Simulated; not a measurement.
# The antisite P_B in BP (F-43m) at charge +2, part 2 of 2

Wanted: the geometry of P_B at charge +2 in BP (F-43m), and the states that it brings. We take a cell of 54 host atoms with 1 B taken out and 1 P put in.

Plane-wave PAW DFT, r2SCAN; relaxation and single points of a defect supercell at fixed charge in a uniform background.

So far: Set-up; Relaxing the atoms, r2SCAN.

## (3) Single point on the relaxed structure

Level of this step: plane-wave PAW DFT, r2SCAN; single point of a charged defect supercell on the structure relaxed with r2SCAN.

This run also reports how far each state near the gap is spread.

File qp2.point/input.yaml:

```yaml
crystal:
  checkpoint: "../qp2.relax.run"
  host: checkpoint
total_charge: 2
basis:
  ecutwfc: 500
  xc_grid: 2
hamiltonian:
  xc: r2scan
kpoints:
  mp_grid: { grid: [2, 2, 2], shift: [0.5, 0.5, 0.5] }
scf:
  occupations: { method: fixed }
  max_iter: 60
output:
  forces: true
  eigenvalues: true
  charged_corrections:
    epsilon: 9.31
    static_epsilon: 9.42
    defect_position: [0.666667, 0.333333, 0.666667]
  eigenstates: { localisation: true }
  populations: true
  band_densities: [{ bands: [v1, v1] }, { bands: [c1, c1] }]
  write_density: true
  write_potential: true
  volumetric_format: npy
  elf: true
checkpoint:
  read: "../qp2.relax.run"
  write: "../qp2.point.run"
  compress: false
  write_wavefunctions: false
  write_every: 100000
```

Started as:

```
$ dft run input.yaml --threads 4 --pin off --max-ram 7536MiB --backend cpu --events-out ev --progress --plain --runs-dir out
```

Numbers of over 12 decimals in the logs are rounded to 6 here.

What it wrote:

```text
[...]
crystal.checkpoint: the structure is that of <dir>, a `relax` run, at its step 5: its result, under r2scan at a charge of 2 e; 54 atoms read, 0 with a starting moment; crystal.structure_sha256 for this input is
[...]
Crystal: 54 atoms, lattice volume = 630.197 Å³
Basis set: ecut = 500 eV, 16049 PW (Γ), exchange–correlation on 144×144×144 points (8 copies of the dense FFT grid, shifted against one another)
Bands: 162, of which v1, the nominal top of the filled ones, is band 108 counted from 1 (107 counted from 0)
Symmetry: 1 space group operations
[...]
k-points: 4 of 8 (time reversal used)
[...]
SCF iter   1: F=—  HF=-25370.746577 eV  |F-HF|=—  |Δ(HF+E_count)|=         —  Δρ=1.96e-6  dr2=1.86e-8  dr2_τ=3.76e-10  ethr=2.73e-11  ⟨swp⟩=3.0  Hψ=1520  notcnv=0
[...]
SCF iter   2: F=-25370.746577 eV  HF=-25370.746577 eV  |F-HF|=4.90e-9  |Δ(HF+E_count)|=   7.94e-9  Δρ=1.24e-6  dr2=7.54e-9  dr2_τ=1.40e-10  ethr=8.62e-12  ⟨swp⟩=8.0  Hψ=3306  notcnv=0
SCF 1 converged in 2 iterations: F = -25370.746577 eV  dr2 = 7.54e-9
[...]
SCF converged after 2 iterations
Free energy (F): -25370.746577 eV
[...]
Internal energy: -25370.746577 eV  (E = F + TS)
E sigma→0 (E₀):  -25370.746577 eV
Fermi energy:    9.159595 eV
[...]
--- Forces (eV/Å), atoms counted from 1 ---
  atom   1  B     -0.00318881    -0.00127365    -0.00166389
  atom   2  P      0.00355097     0.00253494     0.00276287
  [... 19 atoms left out ...]
  atom  22  P      0.00201578     0.00417548     0.00734744
  [... 1 atom left out ...]
  atom  24  P      0.01077090     0.01025252    -0.00812351
  atom  25  B     -0.00621296    -0.00293394     0.00409001
  [... 2 atoms left out ...]
  atom  28  P      0.00309325    -0.00141062     0.00722490
  [... 6 atoms left out ...]
  atom  35  B     -0.00494084     0.00002865    -0.00424655
  [... 1 atom left out ...]
  atom  37  B     -0.00440266    -0.00345559     0.00089096
  [... 2 atoms left out ...]
  atom  40  P     -0.00133223    -0.00001474     0.00411402
  [... 2 atoms left out ...]
  atom  43  B     -0.00434338    -0.00172815     0.00259693
  [... 3 atoms left out ...]
  atom  47  P      0.00944934     0.00057742    -0.00662074
  [... 5 atoms left out ...]
  atom  53  B     -0.00293101     0.00047527    -0.00188772
  [... 1 atom left out ...]
  max |Σ_I F_I| component: 1.12e-4 eV/Å
--- Charged-cell corrections in eV (Makov–Payne, q = +2.000 e, ε = 9.310 of the electrons, 9.420 with the ions) ---
[...]
E_corr1          = +1.042108  (monopole, q²α_M/2εL)
  F Makov-Payne    = n/a  (the rows are of the electrons' constant alone; dft place-levels tells what screens the charge)
[...]
--- Band table (eV) ---
[...]
[... further k-points left out ...]
--- Löwdin populations: 54 sites ---
  site symbol       q [e]
     0      B      3.6736
     1      P      4.2143
  [... 19 atoms left out ...]
    21      P      4.2635
  [... 1 atom left out ...]
    23      P      4.2651
    24      B      3.6774
  [... 2 atoms left out ...]
    27      P      4.2647
  [... 6 atoms left out ...]
    34      B      3.6776
  [... 1 atom left out ...]
    36      B      3.6775
  [... 2 atoms left out ...]
    39      P      4.2645
  [... 2 atoms left out ...]
    42      B      3.6760
  [... 3 atoms left out ...]
    46      P      4.5968
  [... 5 atoms left out ...]
    52      B      3.6761
  [... 1 atom left out ...]
  spilling = 0.008786 (of n_electrons = 216.000000)
--- Band densities, each state counted as filled ---
  window                                       electrons  max residual (eV)  cut levels
  bands: [v1, v1]                               2.000000             2.6e-9           0
  bands: [c1, c1]                               2.000000             2.4e-5           0
```

Elapsed: 31 s, on 4 threads of Arm Neoverse V1, shared host; peak memory 2.6 GiB.

States next to the filling edge at the first k-point, on the run's own zero (eigenstates.tsv). The participation number counts the atoms that a state is spread over, of 54; bands count from 0.

| spin | band | energy (eV) | occupation | participation | largest share on | share |
| --- | --- | --- | --- | --- | --- | --- |
| both | 102 | 7.880 | 2.00 | 46.6 | P26 | 0.03 |
| both | 103 | 8.208 | 2.00 | 52.2 | B33 | 0.03 |
| both | 104 | 8.209 | 2.00 | 52.2 | B3 | 0.03 |
| both | 105 | 8.392 | 2.00 | 49.7 | B21 | 0.03 |
| both | 106 | 9.158 | 2.00 | 51.3 | B31 | 0.03 |
| both | 107 | 9.160 | 2.00 | 51.3 | B39 | 0.03 |
| both | 108 | 10.643 | 0.00 | 22.7 | P47 | 0.11 |
| both | 109 | 10.927 | 0.00 | 24.5 | P47 | 0.14 |
| both | 110 | 10.929 | 0.00 | 24.6 | P47 | 0.13 |
| both | 111 | 11.139 | 0.00 | 22.8 | P47 | 0.13 |
| both | 112 | 11.384 | 0.00 | 42.7 | P40 | 0.05 |

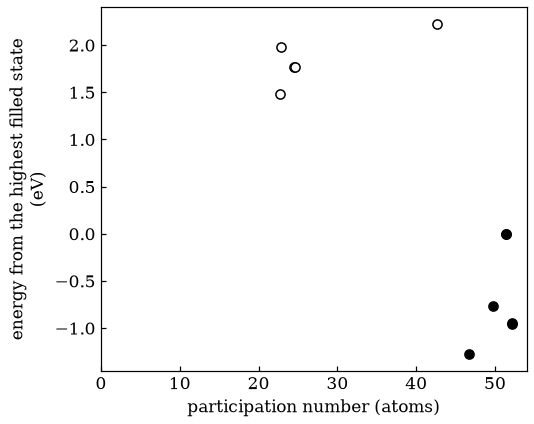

States next to the filling edge at the first k-point: energy against spread. Filled marks are occupied, open marks empty.

Under r2SCAN at the first k-point of a 2×2×2 shifted mesh, the highest filled state is spread over 51 of 54 atoms, and the lowest empty one, 1.48 eV above it, is spread over 23 of 54 atoms.

Valence electrons by atom (Löwdin), nearest atoms first, with the excess over far atoms of the same element, which can also hold differences between inequivalent host sites (the log counts sites from 0):

```
atom  distance from the centre (Å)  electrons  excess
 P47                          0.01      4.597   0.382
 P24                          2.15      4.265   0.051
 P28                          2.15      4.265   0.050
 P40                          2.15      4.264   0.050
 P22                          2.16      4.264   0.049
 B25                          3.23      3.677   0.007
 B35                          3.23      3.678   0.007
 B43                          3.23      3.676   0.005
```

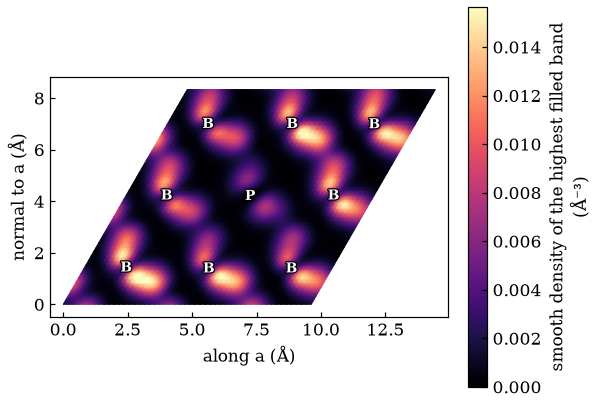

Smooth density of the highest filled band in the ac plane at fractional y = 0.333, through the centre, with atoms of B and P within 0.45 Å of it.

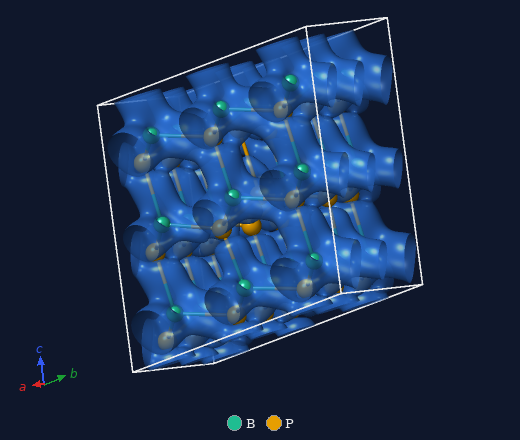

Surface of smooth density of the highest filled band = 0.0047 Å⁻³, which holds about 70 % of the integral of its size.

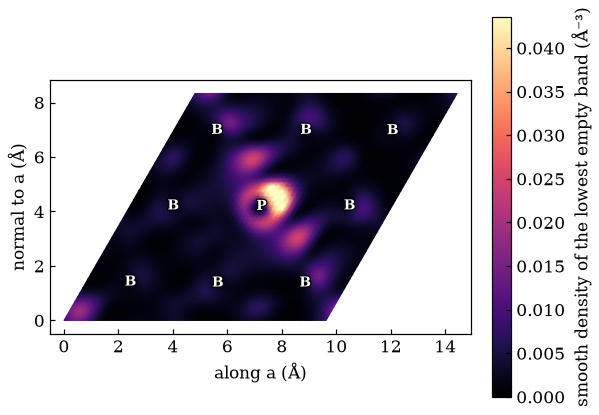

Smooth density of the lowest empty band in the ac plane at fractional y = 0.333, through the centre, with atoms of B and P within 0.45 Å of it.

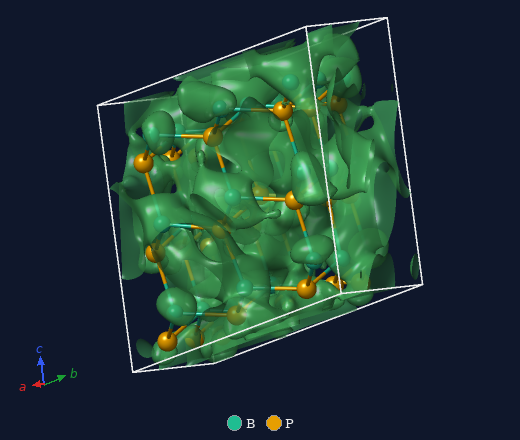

Surface of smooth density of the lowest empty band = 0.0027 Å⁻³, which holds about 70 % of the integral of its size.

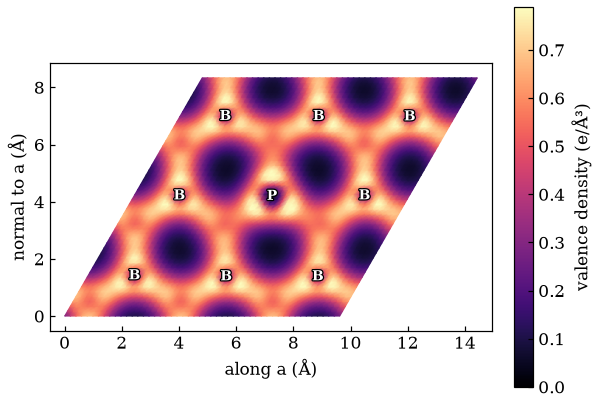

Valence density in the ac plane at fractional y = 0.333, through the centre, with atoms of B and P within 0.45 Å of it. It is the smooth field of the valence electrons, not physical close to the nuclei.

From the caveats of place-levels on the r2SCAN run of this state at a 2×2×2 shifted mesh, each cut to its opening words:

- charge +2: it parts from the run at its places by a charge that spreads by about 2.1 Å along one vector (1.4 Å or more is wide), by its potential at epsilon 9.31, taken [...]
- charge +2: its alignment with the host at atomic sites is doubtful: the mean over the far sites moves by -0.1710 eV from their farther parts to their nearer, more than [...]

## (4) Results

```
charge                                                                 : +2
total moment                                                           : none, the run has no spin polarisation
energy gained in the first finished relaxation of this state as set up : 3.55 eV, from the randomly displaced start
largest displacement from the ideal sites                              : 0.19 Å
neighbours of P47                                                      : P 2.15, P 2.15, P 2.15, P 2.15, B 3.23, B 3.23, B 3.23, B 3.24, B 3.24, B 3.24, B 3.24, B 3.24, B 3.24, B 3.24 Å
move of P47 off its site                                               : 0.01 Å
highest filled state at the first k-point                              : spread over 51 of 54 atoms
lowest empty state at the first k-point                                : 1.48 eV above it, spread over 23 of 54 atoms
```

At charge +2 the cell relaxes by 3.55 eV from its start (a figure that depends in part on that start) in its first finished relaxation; after the last one (r2SCAN) atoms stand up to 0.19 Å from the ideal sites; at the first k-point the highest filled state is spread over 51 of 54 atoms and the lowest empty one lies 1.48 eV above it. place-levels (r2SCAN) holds charge +2 at 0 μB, and puts (+2/+1) at 0.61 eV above the valence top, with a gap of 1.41 eV. The energy fell by 3.550 eV from the randomly displaced start; against the sites as typed, P22 ends farthest off, by 0.19 Å, once the mean shift is taken out. Against a neutral run at the same places, place-levels reads the difference in charge as wide (2.13 Å where it is widest against the cell, wide from 1.36 Å); the carrier so read can be that of either run. Limits: r2SCAN makes the gap too small and tends to spread out bound carriers.

[Logs are printed without paths, hosts, clocks, repeated set-up lines and the standing remarks that a program may print on its own settings, such as how far it seeks lower states.]

[Hosts, paths, dates, database ids (printed as entryN), source tags and the programs' standing remarks are cut or masked in the printed files.]

[A defect's name tells the site on which it was built; relaxed atoms can leave that site.]

[For some hosts the program warned that the k-mesh of the response run may be too coarse for force constants and the static dielectric constant; such warnings are not shown here.]
